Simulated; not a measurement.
**Phonon calculation, with input and output: AlCu₃**

System: AlCu₃ (Fm-3m, 4 atoms in the cell).
Method: DFT LDA, scalar-relativistic, plane waves, PAW, no spin polarisation.

The structure derives from a Materials Project entry. Some settings of this run were made unusual or wrong on purpose.

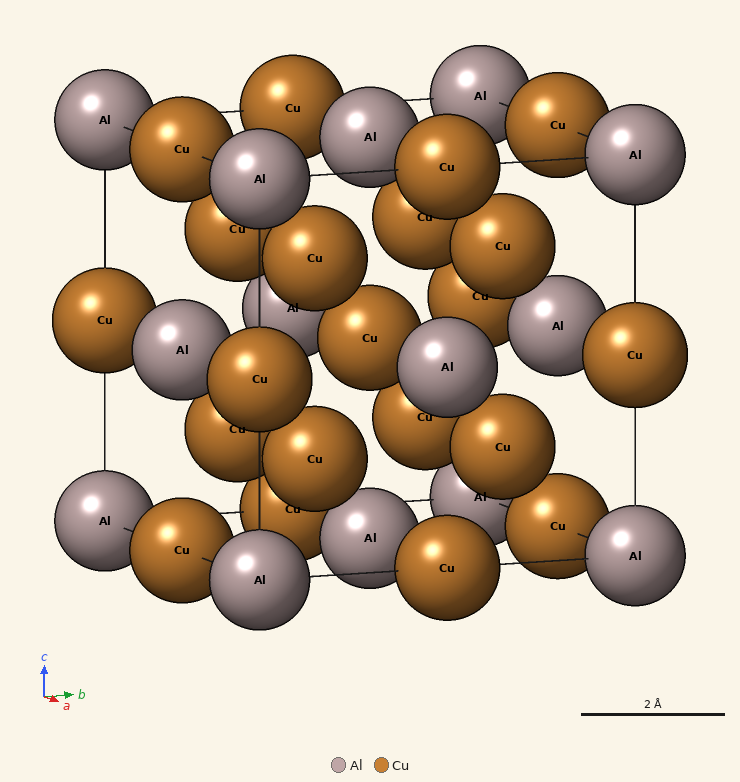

The structure as given in the input (spheres-only view of the cell 4 times as large as that of the calculation, set on its symmetry axes, seen slightly off an axis).

**What the run reported**

- outcome: converged
- space group (tolerance 0.01 Å): Fm-3m (225)
- electrons treated: 60
- free energy: −18532.4748 eV
- Fermi energy: 18.118 eV
- gap on the k-point mesh: none (metallic)
- hardware: 1 thread of Intel Xeon (Sapphire Rapids), 32 GiB of memory available, shared host
- wall time: 21 s
- peak memory: 0.48 GiB

Some settings of this run were drawn to be unusual or wrong. It converged; results that depend on the unusual settings are not reference values. Results for this metal are sensitive to the k-point mesh. Warnings of the run: the cutoff is below the recommended one.

**The input**
```yaml
crystal:
  lattice:
    - [0.0, 2.8500014746, 2.8500014746]
    - [2.8500014746, 0.0, 2.8500014746]
    - [2.8500014746, 2.8500014746, 0.0]
  atoms:
    - { symbol: Al, position: [0.0, 0.0, 0.0] }
    - { symbol: Cu, position: [0.5, 0.5, 0.5] }
    - { symbol: Cu, position: [0.25, 0.25, 0.25] }
    - { symbol: Cu, position: [0.75, 0.75, 0.75] }
basis:
  ecutwfc: 100
kpoints:
  mp_grid: { grid: [12, 12, 12] }
hamiltonian:
  xc: lda
scf:
  occupations: { method: fermi_dirac, width: 0.15 }
  max_iter: 70
output:
  eigenvalues: true
phonons:
  method: dfpt
```

Launch command:
```bash
dft run input.yaml --threads 1 --pin off --max-ram 3072MiB --backend cpu --events-out ev --progress --plain --runs-dir out
```

**Log**
```
Warning: basis.ecutwfc = 100 eV is below the records' recommended 420 eV, and the density's cutoff is lower with it unless basis.ecutrho_ratio is high enough to keep the records' density cutoff: compare with a run at a higher cutoff
zone centre: on kpoints.mp_grid the ground state, and the responses unless they are solved on pairs of k-points, stand on 163 of the mesh's 1728 k-points, reduced under 8 symmetry operations, with k and −k counted as one. Each operation leaves every solved displacement unchanged or reverses it
Engine: dft, x86_64-unknown-linux-gnu
Pseudopotentials: kind: paw
Pseudopotential: Al, paw, valence charge 3, recommended cutoff 420 eV (normal), Al.paw
Pseudopotential: Cu, paw, valence charge 19, recommended cutoff 420 eV (normal), Cu.paw
Functional definition: SPW92
  exchange = slater_x
  correlation = pw_c
Crystal: 4 atoms, lattice volume = 46.298 Å³
Basis set: ecut = 100 eV, 113 PW (Γ), exchange–correlation on 30×30×30 points (8 copies of the dense FFT grid, shifted against one another)
Bands: 36, of which v1, the nominal top of the filled ones, is band 30 counted from 1 (29 counted from 0)
Symmetry: 48 space group operations
k-points: 163 of 1728 (irreducible under 8 space group operations, time reversal used)
Non-local potential: Al, projectors of the file, l = 0: 2, l = 1: 2, l = 2: 1
Non-local potential: Cu, projectors of the file, l = 0: 3, l = 1: 2, l = 2: 3, l = 3: 1
PAW form: soft (Blöchl's): semilocal exchange-correlation on the pseudo side does not see the compensation charge
PAW frozen core: Al, regenerated for the run's functional, and the local potential with it (the file was generated under x = pbe(κ = 0.804, μ = 0.2195149727645171), c = pbe(β = 0.06672455060314922))
PAW frozen core: Cu, regenerated for the run's functional, and the local potential with it (the file was generated under x = pbe(κ = 0.804, μ = 0.2195149727645171), c = pbe(β = 0.06672455060314922))
PAW one-centre angular grid: Al, 110 points (default); XC on 64 Gauss nodes
PAW one-centre angular grid: Cu, 590 points (default); XC on 64 Gauss nodes
Initial density: superposition of atomic densities (neutral atoms: chi_scale 0, normalization atom), corrected by the library's trained network
Initial wavefunctions: pseudopotential atomic-orbital guess
Functional: x = slater, c = lda
SCF iter   1: F=—  HF=-19397.656928 eV  |F-HF|=—  |Δ(HF+E_count)|=         —  Δρ=2.33e0  dr2=1.32e3  ethr=1.77e-3  ⟨swp⟩=1.0  Hψ=34398  notcnv=0
automatic band count: the SCF goes on with 42 bands, as 36 were too few: they end inside the smearing window of the response
preconditioner: auto → LDOS  [metal: Δε(μ)=0.003 eV  Ē_g=11.133 eV  σ=0.150 eV  W_gap=0.00  n_scr=14 (ndim 8)  ℏωp=32.7 eV  f_vac=0.172  D(μ)=4.44/eV (n_scr^D=58)  β→1.0]
SCF iter   2: F=—  HF=-18602.796996 eV  |F-HF|=—  |Δ(HF+E_count)|=    7.95e2  Δρ=7.28e-1  dr2=1.41e2  ethr=1.77e-3  ⟨swp⟩=4.2  Hψ=29043  notcnv=0  defer=265
SCF iter   3: F=—  HF=-18537.590372 eV  |F-HF|=—  |Δ(HF+E_count)|=    6.52e1  Δρ=1.75e-1  dr2=8.98e0  ethr=1.77e-3  ⟨swp⟩=3.8  Hψ=16115  notcnv=0  defer=621
SCF iter   4: F=—  HF=-18532.565975 eV  |F-HF|=—  |Δ(HF+E_count)|=    5.02e0  Δρ=2.05e-2  dr2=1.49e-1  ethr=1.77e-3  ⟨swp⟩=2.5  Hψ=12802  notcnv=0  defer=609
SCF iter   5: F=—  HF=-18532.478991 eV  |F-HF|=—  |Δ(HF+E_count)|=   8.70e-2  Δρ=3.97e-3  dr2=6.25e-3  ethr=2.49e-4  ⟨swp⟩=1.1  Hψ=8171  notcnv=0  defer=603
SCF iter   6: F=—  HF=-18532.474875 eV  |F-HF|=—  |Δ(HF+E_count)|=   4.12e-3  Δρ=7.57e-4  dr2=1.79e-4  ethr=1.04e-5  ⟨swp⟩=1.9  Hψ=6833  notcnv=0  defer=603
SCF iter   7: F=—  HF=-18532.474764 eV  |F-HF|=—  |Δ(HF+E_count)|=   1.11e-4  Δρ=9.00e-6  dr2=4.44e-8  ethr=2.98e-7  ⟨swp⟩=2.4  Hψ=8047  notcnv=0  defer=603
SCF iter   8: F=—  HF=-18532.474767 eV  |F-HF|=—  |Δ(HF+E_count)|=   3.37e-6  Δρ=1.51e-6  dr2=1.14e-9  ethr=7.41e-11  ⟨swp⟩=2.0  Hψ=8117  notcnv=0  defer=603
SCF iter   9: F=-18532.474767 eV  HF=-18532.474767 eV  |F-HF|=7.28e-12  |Δ(HF+E_count)|=  8.69e-10  Δρ=4.09e-8  dr2=1.24e-12  ethr=1.00e-12  ⟨swp⟩=8.1  Hψ=28714  notcnv=0
SCF 1 converged in 9 iterations: F = -18532.474767 eV  dr2 = 1.24e-12
  greatest PAW one-centre occupation: 1.629 electrons in one spin orbital (limit 2), on the Cu atom at site 1 (counted from 0), in its partial waves of l = 1
DFPT response loops at Γ: preconditioner auto → Kerker (q_TF=auto, 2.849 Å⁻¹) (partly filled bands, converged f_vac=0.039); β = 1.00, the filter's whole step (`scf.mixing.beta` (0.50) is not read by the response loops under this deck's `scf.mixing.preconditioner`; to damp them name `kerker` or `kerker_dos`, under which they read `scf.mixing.beta`, and type it under 1.00, their step now; both keys bind the ground state too); Broyden in place of MSR1
SCF converged after 9 iterations
Free energy (F): -18532.474767 eV
Harris-Foulkes:  -18532.474767 eV  (|F-HF|=7.28e-12)
Internal energy: -18532.401636 eV  (E = F + TS)
E sigma→0 (E₀):  -18532.438202 eV
Entropy (-TS):   -0.073131 eV (-18.283 meV/atom)
Fermi energy:    18.118425 eV
--- Per-component energies (eV) ---
  E_band       = -2665.907630
  E_kinetic    = 1773.462857
  E_local      = -10063.261868  (includes V_loc(G=0)·N_el)
  E_nonlocal   = 1169.181539
  E_hartree    = 3422.508642
  E_xc         = -477.445636
  E_vxc        = -599.938905  (∫ρ·V_xc dr)
  E_paw        = -5172.941186  (= ΣΔE_a)
  E_vpaw       = -1773.488071  (= ΣTr[D̂ρ^β])
  E_aug_tail   = -16.880497  (compensation charges beyond the density's cutoff)
  E_ewald      = -9168.430183
  E_core_change = 1.404697  (= ΣΔE_core)
  E_smearing   = -0.073131  (= −TS)
  E_closure    = 0.000000  (closes the sum)
  Σ components = -18532.474767   (vs F -18532.474767, Δ=0.00e0)
--- Band table (eV; the first three rows and the last of 163) ---
  k-point 0: bands = ["-162.0631", "-149.3245", "-132.2659", "-110.6093", "-110.6093", "-110.6093", "-93.9119", "-93.9119", "-93.9119", "-71.6770", "-71.6770", "-71.6770", "-32.6045", "-32.6045", "-28.2003", "-28.2003", "-28.2003", "-20.5607", "-20.5607", "-20.5607", "-5.8421", "-5.8421", "-3.8855", "-3.8855", "7.8849", "8.6919", "8.6919", "8.6919", "21.7123", "22.5586", "22.6655", "22.6655", "22.6655", "22.8842", "22.8842", "22.8842", "25.2366", "25.2366", "25.2366", "28.4114", "28.4114", "28.6099"]
  k-point 1: bands = ["-161.9673", "-149.2919", "-132.3017", "-110.5344", "-110.5344", "-110.4528", "-93.8503", "-93.8503", "-93.7756", "-71.6658", "-71.6658", "-71.5731", "-32.5258", "-32.5258", "-28.1503", "-28.1503", "-28.0772", "-20.5000", "-20.5000", "-20.4167", "-5.7611", "-5.7611", "-3.8129", "-3.8129", "7.9746", "8.7216", "8.7216", "8.7429", "20.4612", "21.6432", "22.1243", "22.1243", "23.0499", "23.5834", "23.5834", "24.7725", "24.7725", "24.8353", "24.9972", "29.0941", "29.0941", "29.1725"]
  k-point 2: bands = ["-152.1379", "-149.1928", "-136.3040", "-105.6859", "-105.6859", "-93.6670", "-93.6670", "-93.4962", "-91.9545", "-88.4120", "-73.1319", "-73.1319", "-28.4152", "-28.4152", "-20.3420", "-20.3420", "-20.2671", "-18.5600", "-17.0457", "-17.0457", "-9.5869", "-9.5869", "-7.8466", "-3.5956", "-3.5956", "8.3583", "8.8070", "8.8070", "18.5125", "21.2443", "21.6668", "21.6668", "23.3483", "23.8483", "23.8483", "24.7411", "24.7411", "25.2361", "27.9896", "31.1288", "31.1288", "36.5222"]
  k-point 162: bands = ["-145.6853", "-145.6853", "-144.7473", "-99.9106", "-98.2939", "-98.2939", "-91.8309", "-91.7715", "-86.4495", "-83.8591", "-83.8591", "-79.0093", "-22.8361", "-22.8361", "-22.6622", "-17.7108", "-17.5919", "-16.4763", "-16.4763", "-12.2829", "-10.2215", "-8.6791", "-7.1777", "-7.1777", "-2.2599", "-2.2599", "2.4132", "13.8244", "13.8244", "14.0226", "15.0314", "23.3581", "23.3581", "23.5634", "24.4507", "32.5969", "33.9428", "33.9428", "34.4800", "35.0798", "35.6481", "35.6481"]
--- Phonons (Γ-DFPT): 3 representative perturbations + reference, on 163 of 1728 k-points (Σ response iterations 17) ---
  k mesh reduced under 8 symmetry operations, with k and −k counted as one. Each operation leaves every solved displacement unchanged or reverses it
  ASR residual: 9.632e-5 → 0.000e0 eV/Å²; symmetrization residual: 3.405e-5 eV/Å²
  ASR residual per site (eV/Å²): 7.41e-5 9.63e-5 2.84e-5 2.84e-5
  Γ frequencies (cm⁻¹): -395.28 -395.28 -395.28 0.00 0.00 0.00 344.61 344.61 344.61 516.58 516.58 516.58
  non-analytic LO–TO correction: not included (Born effective charges unavailable; polar crystals: no LO–TO splitting at Γ)
```
